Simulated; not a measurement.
## Run report: VClO, geometry relaxation

System: VClO (Pmmn, 6 atoms in the cell).
Method: DFT, PBE, dispersion d3bj, plane waves, PAW, Ueff = 3.25 eV on V d, spin-polarised.

The structure derives from an entry of the Crystallography Open Database.

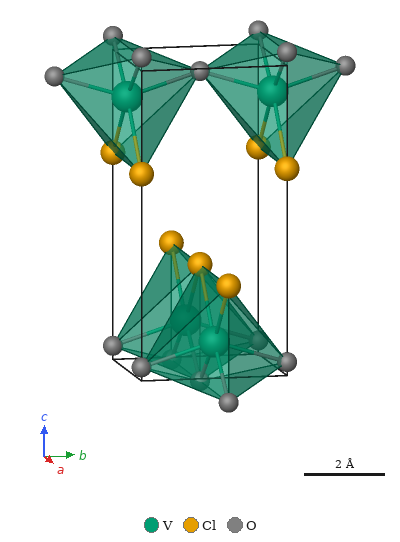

*The structure as given in the input (polyhedral view of the cell of the calculation, seen slightly off an axis; polyhedra are completed across the faces of the cell).*

## Input file
```yaml
crystal:
  lattice:
    - [3.3501066362, 0.0, 0.0]
    - [0.0, 3.7634468295, 0.0]
    - [0.0, 0.0, 7.9399957155]
  atoms:
    - { symbol: V, position: [0.0, 0.5, 0.117893933], spin: 1.7 }
    - { symbol: V, position: [0.5, 0.0, 0.882106067], spin: 1.7 }
    - { symbol: Cl, position: [0.5, 0.5, 0.3326511838] }
    - { symbol: Cl, position: [0.0, 0.0, 0.6673488162] }
    - { symbol: O, position: [0.5, 0.5, 0.9562277568] }
    - { symbol: O, position: [0.0, 0.0, 0.0437722432] }
basis:
  ecutwfc: 300
  ecutrho_ratio: 4
kpoints:
  mp_grid: { grid: [4, 4, 2] }
hamiltonian:
  xc: pbe
  hubbard: { sites: [{ species: V, l: d, u_eff: 3.25 }] }
  dispersion: d3bj
scf:
  occupations: { method: gaussian, width: 0.05 }
  lower_state_search: "off"
output:
  forces: true
  stress: true
  eigenvalues: true
  populations: true
magnetization:
  spin_polarized: true
relax:
  f_tol: 0.01
  max_steps: 40
  cell: { stress_tol: 0.1, fix: [volume] }
checkpoint:
  read: start.run
  write: ck
  compress: false
  write_wavefunctions: false
  write_every: 100000
```

Run as:
```bash
dft run input.yaml --threads 2 --pin off --max-ram 5120MiB --backend cpu --events-out ev --progress --plain --runs-dir out
```

## What the program printed
```
Warning: basis.ecutwfc = 300 eV is below the records' recommended 420 eV, and the density's cutoff is lower with it unless basis.ecutrho_ratio is high enough to keep the records' density cutoff: compare with a run at a higher cutoff
Warning: basis.ecutrho_ratio = 4 (ecutrho = 1200 eV) is below the records' recommended 1680 eV
Warning: checkpoint.read: spin seed differs: saved a6ad20403232…, current 3d8f3097fe24…; the loaded state replaces the seed-built initial guess (but the starting_ns of a DFT+U solve that opens without the state's occupation matrices), so the run may converge into the producing seed's basin, or, where the symmetry group that follows from this deck's starting moments and starting_ns does not hold the saved magnetisation, lose that magnetisation at its first build. Where atoms have moved since the state was saved, this difference can also decide whether moments are moved with them. A self-consistent run of this deck without the state starts from its starting moments and, under a DFT+U term, its starting_ns
V: projections on atomic orbitals take those of the free atom [Ne] 3s2 3p6 3d3 4s2, of charge +0.00 (hamiltonian.pseudopotentials.projection_atoms); the dataset's partial waves leave at most 5.8e-7 of an orbital's norm unspanned inside its sphere
Cl: projections on atomic orbitals take those of the free atom [Ne] 3s2 3p5, of charge +0.00 (hamiltonian.pseudopotentials.projection_atoms); the dataset's partial waves leave at most 2.1e-7 of an orbital's norm unspanned inside its sphere
O: projections on atomic orbitals take those of the free atom [He] 2s2 2p4, of charge +0.00 (hamiltonian.pseudopotentials.projection_atoms); the dataset's partial waves leave at most 1.9e-8 of an orbital's norm unspanned inside its sphere
Engine: dft, x86_64-unknown-linux-gnu
Pseudopotentials: kind: paw
Pseudopotential: V, paw, valence charge 13, recommended cutoff 420 eV (normal), V.paw
Pseudopotential: Cl, paw, valence charge 7, recommended cutoff 420 eV (normal), Cl.paw
Pseudopotential: O, paw, valence charge 6, recommended cutoff 420 eV (normal), O.paw
Functional definition: PBE
  parameter kappa = 0.804
  parameter beta = 0.06672455060314922
  exchange = pbe_x(kappa = kappa, mu = beta*pi^2/3)
  correlation = pbe_c(beta = beta)
Crystal: 6 atoms, lattice volume = 100.107 Å³
Basis set: ecut = 300 eV, 1161 PW (Γ), exchange–correlation on 40×48×90 points (8 copies of the dense FFT grid, shifted against one another)
Bands: 34, of which v1, the nominal top of the filled ones, is band 26 counted from 1 (25 counted from 0)
Symmetry: 8 space group operations
Space group: Pmmn (ITA 59), of the structure as read, at distance tolerance 4.6e-5 Å
Magnetic group: BNS 59.405 (UNI 503), of the structure as read, at distance tolerance 4.6e-5 Å
k-points: 18 of 32
Non-local potential: V, projectors of the file, l = 0: 3, l = 1: 2, l = 2: 3, l = 3: 1
Non-local potential: Cl, projectors of the file, l = 0: 2, l = 1: 2, l = 2: 2
Non-local potential: O, projectors of the file, l = 0: 2, l = 1: 2, l = 2: 1
PAW form: soft (Blöchl's): semilocal exchange-correlation on the pseudo side does not see the compensation charge
PAW one-centre angular grid: V, 590 points (default); XC on 64 Gauss nodes
PAW one-centre angular grid: Cl, 110 points (default); XC on 64 Gauss nodes
PAW one-centre angular grid: O, 110 points (default); XC on 64 Gauss nodes
Initial density: read from a saved state, or passed on in memory by an earlier SCF of this step, an earlier step, the calling program or the single point that the run made first
Starting moments: Σ|m| = 3.4 μB on 2 of 6 sites; this step starts from the density that it was given
Initial wavefunctions: pseudopotential atomic-orbital guess
Functional: x = pbe(κ = 0.804, μ = 0.2195149727645171), c = pbe(β = 0.06672455060314922)
iter 1 solved again at ethr=2.55e-7 eV; its pass at ethr=3.10e-3 eV (dr2=1.32e-4 eV) is discarded
SCF iter   1: F=—  HF=-9120.748298 eV  |F-HF|=—  |Δ(HF+E_count)|=         —  Δρ=1.13e-4 (↑1.13e-4 ↓8.77e-5)  dr2=3.23e-5  dr2_m=1.77e-6  M=4.000 μB ∫|m|=4.196 μB  β_m=0.30  ethr=2.55e-7  ⟨swp⟩=3.3  Hψ=7997  notcnv=0
preconditioner: auto → Resta (q_TF=auto, 2.446 Å⁻¹)  ε∞=6.3  [insulator: Δε(μ)=1.631 eV  Ē_g=9.690 eV  σ=0.050 eV  W_gap=1.00  n_scr=22 (ndim 8)  ℏωp=22.3 eV  f_vac=0.107  D(μ)=0.00/eV (n_scr^D=0)  ε∞_Penn≈6.3]
spin=Collinear: Resta preconditioning applied to the charge; magnetization (m = ρ↑ − ρ↓) channel mixes plain (no charge-response kernel on spin).
SCF iter   2: F=—  HF=-9120.748308 eV  |F-HF|=—  |Δ(HF+E_count)|=   9.69e-6  Δρ=5.96e-5 (↑5.96e-5 ↓5.42e-5)  dr2=5.72e-6  dr2_m=1.00e-6  M=4.000 μB ∫|m|=4.196 μB  β_m=0.42  ethr=6.21e-8  ⟨swp⟩=1.6  Hψ=1414  notcnv=0
SCF iter   3: F=—  HF=-9120.748313 eV  |F-HF|=—  |Δ(HF+E_count)|=   5.79e-6  Δρ=3.46e-5 (↑3.46e-5 ↓2.69e-5)  dr2=9.31e-7  dr2_m=4.24e-7  M=4.000 μB ∫|m|=4.196 μB  β_m=0.64  ethr=1.10e-8  ⟨swp⟩=2.7  Hψ=1831  notcnv=0
SCF iter   4: F=—  HF=-9120.748317 eV  |F-HF|=—  |Δ(HF+E_count)|=   3.35e-6  Δρ=1.57e-5 (↑1.57e-5 ↓5.75e-6)  dr2=1.28e-7  dr2_m=6.24e-8  M=4.000 μB ∫|m|=4.196 μB  β_m=0.82  ethr=1.79e-9  ⟨swp⟩=2.0  Hψ=2096  notcnv=0
SCF iter   5: F=-9120.748317 eV  HF=-9120.748317 eV  |F-HF|=1.00e-8  |Δ(HF+E_count)|=   3.09e-7  Δρ=4.51e-6 (↑4.51e-6 ↓3.02e-6)  dr2=3.20e-8  dr2_m=3.53e-9  M=4.000 μB ∫|m|=4.196 μB  ethr=1.92e-10  ⟨swp⟩=4.8  Hψ=4005  notcnv=0
SCF 1 converged in 5 iterations: F = -9120.748317 eV  dr2 = 3.20e-8
  greatest PAW one-centre occupation: 1.003 electrons in one spin orbital (limit 2), on the V atom at site 1 (counted from 0), in its partial waves of l = 1
relax step   1: F+E_penalty+E_count = -9120.74831695 eV  Δ(F+E_penalty+E_count) = +0.000e0 eV  max|allowed force component| = 8.608e-3 eV/Å  Δτ_max = 0.0000 Å  P = +0.059 GPa  Ω = 100.107 Å³  fix = [volume]  reactions: volume +0.059 GPa  (5 SCF iters, dr2 threshold 1.00e-7 eV, accepted)
Initial density: handed on by an earlier stage of this run
Initial wavefunctions: pseudopotential atomic-orbital guess (no wavefunctions were taken with the density)
iter 1 solved again at ethr=1.15e-7 eV; its pass at ethr=3.10e-3 eV (dr2=6.01e-5 eV) is discarded
SCF iter   1: F=—  HF=-9120.748313 eV  |F-HF|=—  |Δ(HF+E_count)|=         —  Δρ=4.43e-6 (↑4.43e-6 ↓2.81e-6)  dr2=2.78e-8  dr2_m=3.62e-9  M=4.000 μB ∫|m|=4.196 μB  β_m=0.30  ethr=1.15e-7  ⟨swp⟩=3.9  Hψ=8240  notcnv=0
preconditioner: auto → Resta (q_TF=auto, 2.446 Å⁻¹)  ε∞=6.3  [insulator: Δε(μ)=1.633 eV  Ē_g=9.688 eV  σ=0.050 eV  W_gap=1.00  n_scr=22 (ndim 8)  ℏωp=22.3 eV  f_vac=0.107  D(μ)=0.00/eV (n_scr^D=0)  ε∞_Penn≈6.3]
spin=Collinear: Resta preconditioning applied to the charge; magnetization (m = ρ↑ − ρ↓) channel mixes plain (no charge-response kernel on spin).
SCF iter   2: F=—  HF=-9120.748317 eV  |F-HF|=—  |Δ(HF+E_count)|=   4.45e-6  Δρ=3.20e-6 (↑3.20e-6 ↓1.77e-6)  dr2=1.18e-8  dr2_m=2.23e-9  M=4.000 μB ∫|m|=4.196 μB  β_m=0.62  ethr=5.35e-11  ⟨swp⟩=2.5  Hψ=2197  notcnv=0
SCF iter   3: F=—  HF=-9120.748317 eV  |F-HF|=—  |Δ(HF+E_count)|=   7.07e-9  Δρ=1.30e-6 (↑1.30e-6 ↓5.88e-7)  dr2=2.34e-9  dr2_m=3.13e-10  M=4.000 μB ∫|m|=4.196 μB  β_m=0.66  ethr=2.28e-11  ⟨swp⟩=2.0  Hψ=1883  notcnv=0
SCF iter   4: F=—  HF=-9120.748317 eV  |F-HF|=—  |Δ(HF+E_count)|=  7.51e-10  Δρ=4.94e-7 (↑4.94e-7 ↓2.10e-7)  dr2=2.52e-10  dr2_m=5.88e-11  M=4.000 μB ∫|m|=4.196 μB  β_m=0.76  ethr=4.49e-12  ⟨swp⟩=2.6  Hψ=2133  notcnv=0
SCF iter   5: F=-9120.748317 eV  HF=-9120.748317 eV  |F-HF|=5.09e-11  |Δ(HF+E_count)|=  3.26e-10  Δρ=1.90e-7 (↑1.90e-7 ↓1.47e-7)  dr2=9.88e-11  dr2_m=3.11e-12  M=4.000 μB ∫|m|=4.196 μB  ethr=1.00e-12  ⟨swp⟩=4.7  Hψ=3952  notcnv=0
SCF 2 converged in 5 iterations: F = -9120.748317 eV  dr2 = 9.88e-11
relax step   2: F+E_penalty+E_count = -9120.74831697 eV  Δ(F+E_penalty+E_count) = -1.979e-8 eV  max|allowed force component| = 8.557e-3 eV/Å  Δτ_max = 0.0000 Å  P = +0.059 GPa  Ω = 100.107 Å³  fix = [volume]  reactions: volume +0.059 GPa  stress off target by 8.62e-2 GPa on what of the cell is left free  SCF on the basis re-selected at this cell (its energy is not comparable with the rows above)  (5 SCF iters)
```

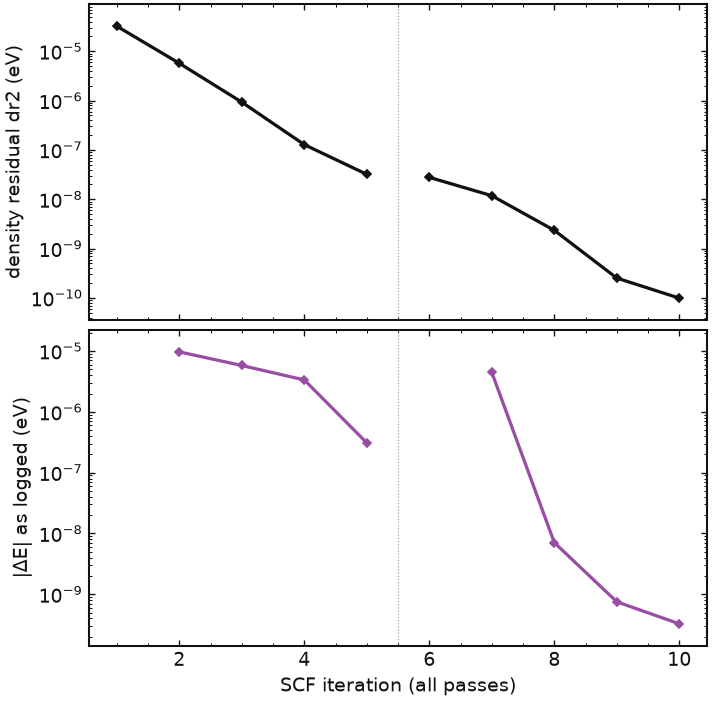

*Convergence of the self-consistent field: density residual dr2 and size of the energy change against the SCF iteration. The dotted lines part the SCF passes of the relaxation: geometry steps, rejected trials and re-solves on a re-selected basis.*

The passes take 5 and 5 iterations.

```
basis re-selected at this cell: Δ(F+E_penalty+E_count) = -1.979e-8 eV, ΔP = +0.000 GPa vs the last step (what re-selecting the basis moved, of the pressure what is left beyond the Pulay correction that the steps carried, after the strain that the cell walked since its last selection, with what the two solves' SCF thresholds leave and, on support functions, any second-order correction that the steps lacked; it is no measure of the basis error at this ecutwfc). This SCF's stress stands 8.62e-2 GPa from its target on what of the cell is left free (relax.cell.stress_tol is 1.00e-1 GPa) and its largest allowed force component is 8.56e-3 eV/Å (relax.f_tol is 1.00e-2 eV/Å): within both
SCF converged after 5 iterations
Magnetization: 4.0000 μB (28.0000 up, 24.0000 down)
Absolute magnetization: 4.1951 μB (∫|ρ↑−ρ↓|, with the PAW one-centre terms)
Spin contamination: 0.0244 ħ² per cell (⟨S²⟩ above its minimum at these occupations)
Per-site moments (μB) at R_I (Å): [(1.5489489487612098, 0.8132890990386648), (1.5489489487612098, 0.8132890990386648), (-0.012780163952914158, 0.9859883859859455), (-0.012780163952914219, 0.9859883859859455), (-0.016839923964698356, 0.8132890990386648), (-0.016839923964698297, 0.8132890990386648)]
Free energy (F): -9120.748317 eV
Harris-Foulkes:  -9120.748317 eV  (|F-HF|=5.09e-11)
Internal energy: -9120.748317 eV  (E = F + TS)
E sigma→0 (E₀):  -9120.748317 eV
Fermi energy:    6.915792 eV
--- Per-component energies (eV) ---
  E_band       = -607.079718
  E_kinetic    = 1347.692662
  E_local      = -6350.165017  (includes V_loc(G=0)·N_el)
  E_nonlocal   = 60.665112
  E_hartree    = 2782.513230
  E_xc         = -622.577206
  E_vxc        = -762.617831  (∫ρ·V_xc dr)
  E_hubbard    = 3.432037  (on-site DFT+U / exact-exchange correction)
  E_vhub       = -3.801495  (the Hubbard potential's part of the band-sum identity)
  E_paw        = -3861.549418  (= ΣΔE_a)
  E_vpaw       = -463.900597  (= ΣTr[D̂ρ^β])
  E_aug_tail   = 0.021149  (compensation charges beyond the density's cutoff)
  E_ewald      = -2479.367392
  E_disp       = -1.413475  (pairwise vdW)
  E_smearing   = -0.000000  (= −TS)
  E_closure    = -0.000000  (closes the sum)
  Σ components = -9120.748317   (vs F -9120.748317, Δ=0.00e0)
--- Forces (eV/Å), atoms counted from 1 ---
  atom   1  V      0.00000000     0.00000000    -0.00855699
  atom   2  V     -0.00000000     0.00000000     0.00855699
  atom   3  Cl     0.00000000     0.00000000    -0.00165711
  atom   4  Cl    -0.00000000     0.00000000     0.00165711
  atom   5  O      0.00000000     0.00000000    -0.00581174
  atom   6  O     -0.00000000     0.00000000     0.00581174
  max |Σ_I F_I| component: 8.67e-19 eV/Å
--- Stress (GPa, compression-positive) ---
        0.041864       0.000000       0.000000
        0.000000      -0.009094      -0.000000
        0.000000      -0.000000       0.145632
  P = ⅓ Tr σ = 0.0595 GPa (0.595 kbar)
--- Band table (eV; the first three rows and the last of 36) ---
  k-point 0 ↑: bands = ["-59.0092", "-58.9907", "-32.9458", "-32.9070", "-32.8684", "-32.8419", "-32.6043", "-32.5560", "-12.5965", "-11.2713", "-8.5573", "-8.3662", "0.3559", "0.8083", "1.5514", "1.6048", "3.0556", "3.2839", "3.8965", "3.9684", "4.0642", "4.0854", "4.1419", "4.3888", "4.4280", "4.7488", "4.8187", "5.5382", "8.8710", "9.1074", "9.1664", "9.6441", "9.6919", "10.0651"]
  k-point 1 ↑: bands = ["-59.0094", "-58.9909", "-32.9490", "-32.9114", "-32.8705", "-32.8457", "-32.6076", "-32.5561", "-12.5957", "-11.2721", "-8.6167", "-8.3022", "0.1955", "0.7968", "1.6013", "1.8159", "3.2122", "3.2676", "3.6411", "3.8942", "4.0604", "4.0777", "4.1460", "4.3953", "4.4687", "4.6291", "4.8046", "5.5360", "8.7994", "9.0990", "9.1526", "9.5160", "9.8139", "10.1503"]
  k-point 2 ↑: bands = ["-59.0056", "-58.9925", "-32.9534", "-32.9383", "-32.8592", "-32.8509", "-32.5991", "-32.5629", "-12.2872", "-11.3115", "-8.4632", "-8.3282", "0.2116", "1.1709", "1.5000", "1.5007", "2.4391", "2.7472", "3.5013", "3.5130", "3.8264", "3.8905", "4.0246", "4.0861", "4.4194", "5.2750", "5.5001", "5.5437", "8.1995", "8.3331", "9.6242", "9.6962", "9.7514", "10.4332"]
  k-point 17 ↓: bands = ["-57.0787", "-57.0787", "-31.2900", "-31.2900", "-31.1146", "-31.1146", "-30.3797", "-30.3797", "-11.4737", "-11.4737", "-7.9691", "-7.9691", "0.4363", "0.4363", "2.2049", "2.2049", "2.7951", "2.7951", "2.9994", "2.9994", "3.4996", "3.4996", "4.0059", "4.0059", "8.8717", "8.8717", "10.4223", "10.4223", "10.5801", "10.5801", "10.8585", "10.8585", "11.1881", "11.1881"]
Occupation matrices written to [file]
--- Relaxed structure (1 steps of the walk, 1 accepted, 1 SCFs on fresh bases) ---
  F+E_penalty+E_count = -9120.74831697 eV   max|allowed force component| = 8.557e-3 eV/Å   (the final SCF, on the basis selected at the relaxed cell)
  cell:  # Å, volume = 100.1071 Å³
    - [3.3501066362, 0.0, 0.0]
    - [0.0, 3.7634468295, 0.0]
    - [0.0, 0.0, 7.9399957155]
  atoms:
    - { symbol: V, position: [0.0, 0.5, 0.11789393300000002] }
    - { symbol: V, position: [0.5, 0.0, 0.8821060670000002] }
    - { symbol: Cl, position: [0.5, 0.5, 0.3326511838000001] }
    - { symbol: Cl, position: [0.0, 0.0, 0.6673488162000001] }
    - { symbol: O, position: [0.5, 0.5, 0.9562277568000002] }
    - { symbol: O, position: [0.0, 0.0, 0.043772243200000005] }
--- Löwdin populations: 6 sites ---
  site symbol       q [e]    m [muB]
     0      V     11.6939     2.0248
     1      V     11.6939     2.0248
     2     Cl      7.3683    -0.0171
     3     Cl      7.3683    -0.0171
     4      O      6.8364    -0.0234
     5      O      6.8364    -0.0234
  spilling = 0.003900 (of n_electrons = 52.000000)
```

## File populations.tsv
```
# site	symbol	l	j	q_up	q_dn
# orbitals = lowdin
# n_electrons = 52.000000
# spilling = 0.003900
# projection_atom_V: [Ne] 3s2 3p6 3d3 4s2
# projection_atom_Cl: [Ne] 3s2 3p5
# projection_atom_O: [He] 2s2 2p4
0	V	0_3S	-	0.996317	0.996376
0	V	0_4S	-	0.220915	0.199099
0	V	1_3P	-	2.996614	2.996767
0	V	2_3D	-	2.645515	0.642318
1	V	0_3S	-	0.996317	0.996376
1	V	0_4S	-	0.220915	0.199099
1	V	1_3P	-	2.996614	2.996767
1	V	2_3D	-	2.645515	0.642318
2	Cl	0_3S	-	0.953788	0.952483
2	Cl	1_3P	-	2.721805	2.740176
3	Cl	0_3S	-	0.953788	0.952483
3	Cl	1_3P	-	2.721805	2.740176
4	O	0_2S	-	0.886596	0.889092
4	O	1_2P	-	2.519913	2.540830
5	O	0_2S	-	0.886596	0.889092
5	O	1_2P	-	2.519913	2.540830
```

## Trajectory as extended XYZ (Å, eV, eV/Å), 2 frames, from step=1 to step=2
```
6
Lattice="3.3501 0.0000 0.0000 0.0000 3.7634 0.0000 0.0000 0.0000 7.9400" Properties=species:S:1:pos:R:3:forces:R:3 step=1 energy=-9120.74832 pressure_GPa=0.06
V     0.0000    1.8817    0.9361    0.0000   0.0000  -0.0086
V     1.6751    0.0000    7.0039    0.0000   0.0000   0.0086
Cl    1.6751    1.8817    2.6412    0.0000   0.0000  -0.0017
Cl    0.0000    0.0000    5.2987    0.0000   0.0000   0.0017
O     1.6751    1.8817    7.5924    0.0000   0.0000  -0.0059
O     0.0000    0.0000    0.3476    0.0000   0.0000   0.0059
6
Lattice="3.3501 0.0000 0.0000 0.0000 3.7634 0.0000 0.0000 0.0000 7.9400" Properties=species:S:1:pos:R:3:forces:R:3 step=2 energy=-9120.74832 pressure_GPa=0.06
V     0.0000    1.8817    0.9361    0.0000   0.0000  -0.0086
V     1.6751    0.0000    7.0039    0.0000   0.0000   0.0086
Cl    1.6751    1.8817    2.6412    0.0000   0.0000  -0.0017
Cl    0.0000    0.0000    5.2987    0.0000   0.0000   0.0017
O     1.6751    1.8817    7.5924    0.0000   0.0000  -0.0058
O     0.0000    0.0000    0.3476    0.0000   0.0000   0.0058
```

## Summary

- outcome: converged
- space group (tolerance 0.01 Å): Pmmn (59)
- electrons treated: 52
- free energy: −9120.7483 eV
- Fermi energy: 6.916 eV
- gap on the k-point mesh: 1.63 eV
- net moment of the cell: 4.00 μB
- integrated absolute moment: 4.20 μB
- pressure: 0.06 GPa
- final volume: 100.11 Å³
- largest force (length of the vector) at the end: 0.009 eV/Å
- final cell: a = 3.350 Å, b = 3.763 Å, c = 7.940 Å, α = 90.00°, β = 90.00°, γ = 90.00°
- hardware: 2 threads of Intel Xeon (Granite Rapids), 192 GiB of memory available, shared host
- wall time: 3.6 s (CPU time 6.5 s)
- peak memory: 0.46 GiB

These settings are looser than, or depart from, a standard set-up, so the numbers are not reference values for this system. Warnings of the run: the cutoff is below the recommended one.
